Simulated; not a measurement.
# The crystal structure of NbI₄

NbI₄ (space group Cmc2₁, No. 36), a = 7.635 Å, b = 13.099 Å and c = 14.020 Å. The picture shows the structure after relaxing cell and atoms with PBEsol.

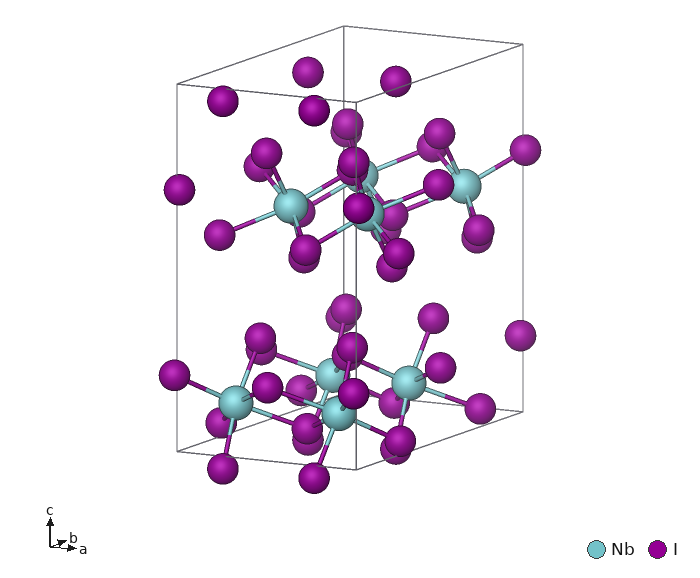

The frame is the conventional cell. Atoms beyond the cell are drawn where they complete the neighbours of those inside.

Around each Nb lie six I, at the corners of a distorted octahedron, four at 2.70–2.73 Å and two at 2.89 Å. The NbI₆ octahedra share edges with one another. The bonds drawn link the atoms into chains.

The conventional cell holds 8 formula units in 1402.1 Å³, which makes a density of 5.69 g/cm³. The structure is taken as given: this run doesn't tell whether it is the form that the compound takes at room conditions.

The run (cell relaxation, PBEsol, NbI4, 20 atoms, k-mesh 4×4×2, cutoff 420 eV) took 6.2 min on 4 threads of Arm Neoverse V2, shared host.
